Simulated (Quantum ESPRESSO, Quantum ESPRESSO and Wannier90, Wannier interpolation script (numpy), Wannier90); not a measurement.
## MnS: Hall response under strain

Aim: follow the Hall conductivities of MnS as the cell is strained.

Calculated with Quantum ESPRESSO and Wannier90; PBE with U = 4 eV on Mn, plane waves, spinors with spin–orbit coupling; Wannier interpolation.

**1. Set-up**

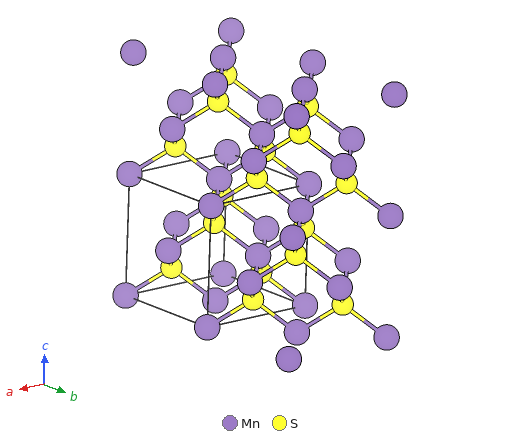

Start, viewed from a free direction; manganese light purple, sulfur yellow. 1×2×2 cells are drawn. This picture shows the conventional cell, with its axes. Bonds to atoms that aren't drawn are left out. Some periodic images of atoms are drawn too.

Structure file:

```cif
data_structure
_symmetry_space_group_name_H-M 'F-43m'
_symmetry_Int_Tables_number 216
_cell_length_a 5.6000
_cell_length_b 5.6000
_cell_length_c 5.6000
_cell_angle_alpha 90.000
_cell_angle_beta 90.000
_cell_angle_gamma 90.000
_cell_volume 175.62
loop_
_atom_site_label
_atom_site_type_symbol
_atom_site_symmetry_multiplicity
_atom_site_Wyckoff_symbol
_atom_site_fract_x
_atom_site_fract_y
_atom_site_fract_z
_atom_site_occupancy
Mn1 Mn 4 a 0.00000 0.00000 0.00000 1
S1 S 4 d 0.25000 0.25000 0.75000 1
```

The cell is taken from the Crystallography Open Database. 

**2. Self-consistent run, Quantum ESPRESSO**

Anomalous and spin Hall currents need spin–orbit coupling here, so the states are spinors from the start. The run fixes the density and the energy scale for the windows of the Wannier step. With the coupling on, the direction of the moments lowers the symmetry and decides which components may be finite.

Starting order: parallel moments, majority spin along (0.00, 1.00, 0.00).

The input, scf.in:

```
&control
  calculation = 'scf', prefix = 'w', outdir = './tmp', pseudo_dir = './pseudo'
/
&system
  ibrav = 0, nat = 2, ntyp = 2
  ecutwfc = 82
  occupations = 'smearing', smearing = 'fd', degauss = 0.003675
  nbnd = 31
  noncolin = .true., lspinorb = .true.
  starting_magnetization(1) = 0.450, angle1(1) = 90.0000, angle2(1) = 90.0000
/
&electrons
  conv_thr = 1e-09, mixing_beta = 0.4, mixing_mode = 'plain', electron_maxstep = 100
/
CELL_PARAMETERS angstrom
 0.00000000 2.80000000 2.80000000
 2.80000000 0.00000000 2.80000000
 2.80000000 2.80000000 0.00000000
ATOMIC_SPECIES
 Mn 1.0 Mn.upf
 S 1.0 S.upf
ATOMIC_POSITIONS crystal
 Mn 0.00000000 0.00000000 0.00000000
 S 0.25000000 0.25000000 0.25000000
K_POINTS automatic
 7 7 7 0 0 0
HUBBARD ortho-atomic
 U Mn-3d 4.0
```

Launch:

```console
OMP_NUM_THREADS=1 mpirun -n 4 pw.x -nk 4 -in scf.in > scf.out
```

Log:

```text
[excerpt: banner, timings and solver notes left out]
Program PWSCF v.7.5 starts
     bravais-lattice index     =            0
     lattice parameter (alat)  =       7.4829  a.u.
     unit-cell volume          =     296.2789 (a.u.)^3
     number of atoms/cell      =            2
     number of atomic types    =            2
     number of electrons       =        21.00
     number of Kohn-Sham states=           31
[...]
Note: The following floating-point exceptions are signalling: IEEE_UNDERFLOW_FLAG IEEE_DENORMAL
Note: The following floating-point exceptions are signalling: IEEE_UNDERFLOW_FLAG IEEE_DENORMAL
Note: The following floating-point exceptions are signalling: IEEE_UNDERFLOW_FLAG IEEE_DENORMAL
Note: The following floating-point exceptions are signalling: IEEE_UNDERFLOW_FLAG IEEE_DENORMAL
Note: The following floating-point exceptions are signalling: IEEE_UNDERFLOW_FLAG IEEE_DENORMAL
[key lines of the parts left out:]
total magnetization       =    -0.00     5.00     0.00 Bohr mag/cell
!    total energy              =    -239.91235844 Ry
the Fermi energy is     7.8706 ev
convergence has been achieved in  11 iterations
```

Run time: 87 s. Hardware: 4 MPI ranks of Intel Xeon at 2.70GHz, shared host; 5.7 min of CPU time.

Numbers from this step:

```
Fermi energy           : 7.871 eV
magnetization          : 0, 5, 0 μB
absolute magnetization : 5 μB
```

The run ends ferromagnetic, in the typed pattern.

**3. Non-self-consistent run**

This interface needs every point of a uniform mesh, without symmetry, and many empty states for the outer window.

The input, nscf.in:

```
&control
  calculation = 'nscf', prefix = 'w', outdir = './tmp', pseudo_dir = './pseudo', verbosity = 'low'
/
&system
  ibrav = 0, nat = 2, ntyp = 2
  ecutwfc = 82
  occupations = 'smearing', smearing = 'fd', degauss = 0.003675
  nbnd = 40
  noncolin = .true., lspinorb = .true.
  starting_magnetization(1) = 0.450, angle1(1) = 90.0000, angle2(1) = 90.0000
  nosym = .true., noinv = .true.
/
&electrons
  conv_thr = 1e-09, mixing_beta = 0.4, mixing_mode = 'plain', electron_maxstep = 100, diago_full_acc = .true.
/
CELL_PARAMETERS angstrom
 0.00000000 2.80000000 2.80000000
 2.80000000 0.00000000 2.80000000
 2.80000000 2.80000000 0.00000000
ATOMIC_SPECIES
 Mn 1.0 Mn.upf
 S 1.0 S.upf
ATOMIC_POSITIONS crystal
 Mn 0.00000000 0.00000000 0.00000000
 S 0.25000000 0.25000000 0.25000000
K_POINTS crystal
64
 0.0000000000 0.0000000000 0.0000000000 0.01562500
 0.0000000000 0.0000000000 0.2500000000 0.01562500
 0.0000000000 0.0000000000 0.5000000000 0.01562500
 ... (the rest of the uniform mesh)
HUBBARD ortho-atomic
 U Mn-3d 4.0
```

Launch:

```console
OMP_NUM_THREADS=1 mpirun -n 4 pw.x -nk 4 -in nscf.in > nscf.out
```

Log:

```text
[excerpt: banner, timings and solver notes left out]
[banner, memory and clock lines left out]
     bravais-lattice index     =            0
     lattice parameter (alat)  =       7.4829  a.u.
     unit-cell volume          =     296.2789 (a.u.)^3
     number of atoms/cell      =            2
     number of atomic types    =            2
     number of electrons       =        21.00
     number of Kohn-Sham states=           40
     kinetic-energy cutoff     =      82.0000  Ry
     charge density cutoff     =     328.0000  Ry
[...]
Note: The following floating-point exceptions are signalling: IEEE_UNDERFLOW_FLAG IEEE_DENORMAL
Note: The following floating-point exceptions are signalling: IEEE_UNDERFLOW_FLAG IEEE_DENORMAL
Note: The following floating-point exceptions are signalling: IEEE_UNDERFLOW_FLAG IEEE_DENORMAL
Note: The following floating-point exceptions are signalling: IEEE_UNDERFLOW_FLAG IEEE_DENORMAL
Note: The following floating-point exceptions are signalling: IEEE_UNDERFLOW_FLAG IEEE_DENORMAL
Note: The following floating-point exceptions are signalling: IEEE_UNDERFLOW_FLAG IEEE_DENORMAL
[key lines of the parts left out:]
the Fermi energy is     7.8667 ev
```

Wall time 80 s (4 MPI ranks); 5.2 min of CPU time.

**4. The interface to Wannier90**

Overlaps between neighbouring points give spreads and the position operator; the spin matrices serve the spin current.

The input, pw2wan.in:

```
&inputpp
  outdir = './tmp', prefix = 'w', seedname = 'w'
  write_mmn = .true., write_amn = .true., write_spn = .true., spn_formatted = .true.
/
```

Launch:

```console
OMP_NUM_THREADS=1 mpirun -n 4 pw2wannier90.x -in pw2wan.in > pw2wannier90.out
```

Log:

```text
[excerpt: banner, timings and solver notes left out]
[banner, memory and clock lines left out]
     Reading nscf_save data
     ./tmp/w.save/
     IMPORTANT: XC functional enforced from input :
     Exchange-correlation= PBE
                           (   1   4   3   4   0   0   0)
     Any further DFT definition will be discarded
     Please, verify this is what you really want
     Reading collected, re-writing distributed wavefunctions
      Spin CASE ( non-collinear )
  Wannier mode is: standalone
  -----------------
  *** Reading nnkp
  -----------------
[...]
0.000000    0.000000    0.000000  2  1  1    1.000000
[... cut ...]
  *** Compute  A projections
  Number of local k points =       64
  AMN calculated
  ---------------
  *** Compute  M
  ---------------
  Number of local k points =       64
  MMN calculated
  ------------------
  *** Compute  Spin
  ------------------
  Number of local k points =       64
  SPIN calculated
  *** Orbital terms are not computed
  *** SHC terms are not computed
  ----------------
  *** Write bands
  ----------------
  *** Plot info is not printed
  *** Parity info is not printed
  ------------
  *** Stop pp
  ------------
     Internal routines:
     Internal routines:
```

Elapsed: 17 s, on 4 MPI ranks.

**5. Wannier90**

The subspace is chosen for smoothness across the zone with the frozen states kept; with no localisation steps the functions are the projections of the trial orbitals on that subspace.

The input, w.win:

```
num_wann = 20
num_bands = 32
exclude_bands = 1-8
dis_win_max = 19.31
dis_froz_max = 11.44
dis_num_iter = 100
dis_conv_tol = 1e-7
dis_mix_ratio = 0.8
num_iter = 0
conv_tol = 1e-6
conv_window = 4
num_print_cycles = 50
guiding_centres = true
spinors = true
spn_formatted = true
write_u_matrices = true
begin projections
f=0.000000,0.000000,0.000000:s;d
f=0.250000,0.250000,0.250000:s;p
end projections
begin unit_cell_cart
ang
 0.00000000 2.80000000 2.80000000
 2.80000000 0.00000000 2.80000000
 2.80000000 2.80000000 0.00000000
end unit_cell_cart
begin atoms_frac
Mn 0.00000000 0.00000000 0.00000000
S 0.25000000 0.25000000 0.25000000
end atoms_frac
mp_grid = 4 4 4
begin kpoints
 0.0000000000 0.0000000000 0.0000000000
 0.0000000000 0.0000000000 0.2500000000
 0.0000000000 0.0000000000 0.5000000000
 ... (the rest of the uniform mesh)
end kpoints
```

Launch:

```console
OMP_NUM_THREADS=1 mpirun -n 4 wannier90.x w > wannier90.out
```

Log:

```text
[excerpt: banners, tables of k-points and intermediate centres left out]
                                    SYSTEM
                                    ------
                              Lattice Vectors (Ang)
                    a_1     0.000000   2.800000   2.800000
                    a_2     2.800000   0.000000   2.800000
                    a_3     2.800000   2.800000   0.000000
                   Unit Cell Volume:      43.90400  (Ang^3)
                        Reciprocal-Space Vectors (Ang^-1)
                    b_1    -1.121997   1.121997   1.121997
[...]
 All done: wannier90 exiting
```

Wannier90's subspace iteration was stopped at its cap, which is common practice; the check of the interpolation is the first test of the model.

Read from the output:

- gauge-invariant spread: 23.30 Å²
- diagonal spread: 6.353 Å²
- off-diagonal spread: 12.54 Å²
- total spread: 42.19 Å²

Interpolated by postw90 (geninterp) along a path through the zone, the model misses the run's bands near the Fermi energy by 88 meV r.m.s. (427 meV at most).

**6. Interpolation on dense meshes**

Now the model is summed over the zone. Several meshes show the convergence; the finer ones use the symmetry of the state to skip equivalent points.

A script takes Wannier90's subspace and gauge as they are, with no iterations of its own, and reads the exact spin matrices. Pairs of states closer than 0.02 eV are damped in the spin and orbital sums (the key broadening serves the optics alone). Meshes are rounded to multiples of the Wannier mesh, and the results are averaged over the point group, which imposes its zeros and equalities. Vectors are given as (σ_yz, σ_zx, σ_xy). The axis is that of the majority spin, which the programs print as a positive magnetization (up less down electrons); the magnetic moment of electrons points against their spin, so papers that count along it give the other sign.

The input, berry.in:

```
seed = w
model = wannier90
reduce_mesh = true
fermi_energy = 7.85202
temperature = 300
threads = 4
moments = 0.000 4.360 0.000  0.000 0.052 0.000
meshes = 32 32 32  64 64 64  96 96 96
outer_window = -6.41 19.31
frozen_window = -6.41 11.44
broadening = 0.2
plane = -0.5 -0.5 -0.0  1 0 0  0 1 0
plane_points = 61
filled_bands = 13
```

Launch:

```console
python berry.py berry.in
```

Log:

```text
Wannier interpolation of Berry-phase quantities

 bands 32, functions 20, k-points 64 (4 4 4), neighbours 8
 states in the outer window: 27 to 31; frozen: 17 to 19
 subspace: Omega_I = 23.2966 A^2 [...]; least singular value of the projections 9.86e-11; [...]; share on the trial orbitals 0.9424
 total spread 42.1909 A^2
   n      centre (A)                     spread (A^2)
   1   -0.1353    0.0016   -0.0082    12.5014
   2   -0.0222    0.0010    0.0065     4.6808
   3    0.0002    0.0000   -0.0001     0.9126
   4   -0.0001    0.0000   -0.0001     0.8881
   5    0.0000    0.0000    0.0000     0.9425
   6    0.0000    0.0000    0.0000     0.9454
[...]
sums are averaged over 8 operations of the point group (4 with time reversal)
 model ready after 0 s

 anomalous Hall conductivity at the Fermi level (S/cm)
   mesh            T = 0: yz          zx          xy    |  T: yz          zx          xy       seconds   points summed
   32   32   32          0.0         0.0         0.0  |         0.0         0.0         0.0       8.9     32768
   64   64   64          0.0         0.8         0.0  |         0.0         0.8         0.0      10.3     37696
   96   96   96          0.0         1.5         0.0  |         0.0         1.5         0.0      32.5    121024
 mesh 32 32 32: spin Hall z:xy x:yz y:zx      -1.8      -1.5      27.7; orbital    -143.5    -146.5    -145.7; Nernst   0.000   0.000   0.000
 mesh 64 64 64: spin Hall z:xy x:yz y:zx      -2.3      -2.2      27.1; orbital    -145.9    -148.2    -145.7; Nernst   0.000   0.000   0.000
 mesh 96 96 96: spin Hall z:xy x:yz y:zx      -2.3      -2.2      26.9; orbital    -145.8    -148.1    -145.6; Nernst   0.000   0.000   0.000
 largest part removed by the averaging on the shifted mesh 32 32 32 (noise of model and mesh): ahc 0, shc 2, ohc 6

 at the Fermi level, T = 300 K: states below 13.000, density of states 0.000 /eV a cell
[...]
plasma energies xx yy zz (eV):    0.000    0.000    0.000
 spin moment of the model (muB):    0.000    4.999    0.000
 orbital moment about the atoms (muB):   0.0000   0.0055   0.0000
 spin Hall conductivity ((hbar/e) S/cm); rows current, columns field
   x         0.0        0.0        0.0
             0.0        0.0       -2.2
             0.0        2.3        0.0
   y         0.0        0.0      -26.9
             0.0        0.0        0.0
            26.9        0.0        0.0
   z         0.0       -2.3        0.0
             2.2        0.0        0.0
             0.0        0.0        0.0
 orbital (atom-centred) Hall conductivity ((hbar/e) S/cm); rows current, columns field
   x         0.0        0.0        0.0
             0.0        0.0     -148.1
             0.0      145.8        0.0
   y         0.0        0.0      145.6
             0.0        0.0        0.0
          -145.6        0.0        0.0
   z         0.0     -145.8        0.0
           148.1        0.0        0.0
             0.0        0.0        0.0
[...]
curvature map on 61 x 61 points: largest |Omega| x y z (A^2)        0.9        2.5        1.2

 hybrid Wannier centres of the lowest 13 bands of the model
   normal  place   least direct gap (eV)   Chern number
   b1      0.0          1.311                  0
   b1      0.5          3.521                  0
   b2      0.0          1.311                  0
   b2      0.5          3.541                  0
   b3      0.0          1.311                  0
   b3      0.5          3.526                  0

 done after 58 s
```

It took 58 s on 4 threads; peak memory 0.15 GiB.

The model misses the run's bands near the Fermi energy by more than 50 meV r.m.s. or 400 meV, so its sums are not taken as properties.

Numbers from this step:

| Item | Value |
| --- | --- |
| least singular value of the projections | 9.86e-11 |
| miss along the path near the Fermi energy, r.m.s. | 0.0882 eV |
| miss along the path near the Fermi energy, largest | 0.427 eV |

**7. Self-consistent run, Quantum ESPRESSO**

The cell is changed (axial strain +0.080, counted from the unstrained cell), and the chain is run anew.

Starting order: parallel moments, majority spin along (0.00, 1.00, 0.00).

The cell differs from the one that the last finished run ended in (a 3.960 → 4.050 Å, b 3.960 → 3.810 Å, c 3.960 → 4.050 Å, α 60.0 → 61.9°, β 60.0 → 56.1°, γ 60.0 → 61.9°).

Changes to scf.in since step 2:

```diff
@@ -15,5 +15,5 @@
 CELL_PARAMETERS angstrom
- 0.00000000 2.80000000 2.80000000
- 2.80000000 0.00000000 2.80000000
- 2.80000000 2.80000000 0.00000000
+ 0.00000000 3.02400000 2.69430126
+ 2.69430126 0.00000000 2.69430126
+ 2.69430126 3.02400000 0.00000000
 ATOMIC_SPECIES
```

Launch:

```console
OMP_NUM_THREADS=1 mpirun -n 4 pw.x -nk 4 -in scf.in > scf.out
```

Log:

```text
[excerpt: banner, timings and solver notes left out]
[banner, memory and clock lines left out]
     bravais-lattice index     =            0
     lattice parameter (alat)  =       7.6537  a.u.
     unit-cell volume          =     296.2789 (a.u.)^3
     number of atoms/cell      =            2
     number of atomic types    =            2
     number of electrons       =        21.00
[...]
Note: The following floating-point exceptions are signalling: IEEE_UNDERFLOW_FLAG IEEE_DENORMAL
Note: The following floating-point exceptions are signalling: IEEE_UNDERFLOW_FLAG IEEE_DENORMAL
Note: The following floating-point exceptions are signalling: IEEE_UNDERFLOW_FLAG IEEE_DENORMAL
Note: The following floating-point exceptions are signalling: IEEE_UNDERFLOW_FLAG IEEE_DENORMAL
Note: The following floating-point exceptions are signalling: IEEE_UNDERFLOW_FLAG IEEE_DENORMAL
[key lines of the parts left out:]
total magnetization       =    -0.00     5.00     0.00 Bohr mag/cell
!    total energy              =    -239.91071844 Ry
the Fermi energy is     7.8964 ev
convergence has been achieved in  12 iterations
```

It took 88 s on 4 MPI ranks; 5.8 min of CPU time.

Read from the output:

- Fermi energy: 7.896 eV
- magnetization: 0, 5, 0 μB
- absolute magnetization: 5 μB

The run ends ferromagnetic, in the typed pattern.

[end of part 1 of 2]

[Logs and program files are shortened in this print: banners, set-up blocks, solver, clock and traceback lines can be left out without a mark of their own.]

[Logs are printed without paths, hosts, clocks, repeated set-up lines and the standing remarks that a program may print on its own settings, such as how far it seeks lower states.]

[Hosts, paths, dates, database ids (printed as entryN), source tags and the programs' standing remarks are cut or masked in the printed files.]

[Where a cell is said to come from a database of computed structures, the database is the Materials Project.]

[Lattice constants of own cells that a recipe calls measured were typed without a cited source.]
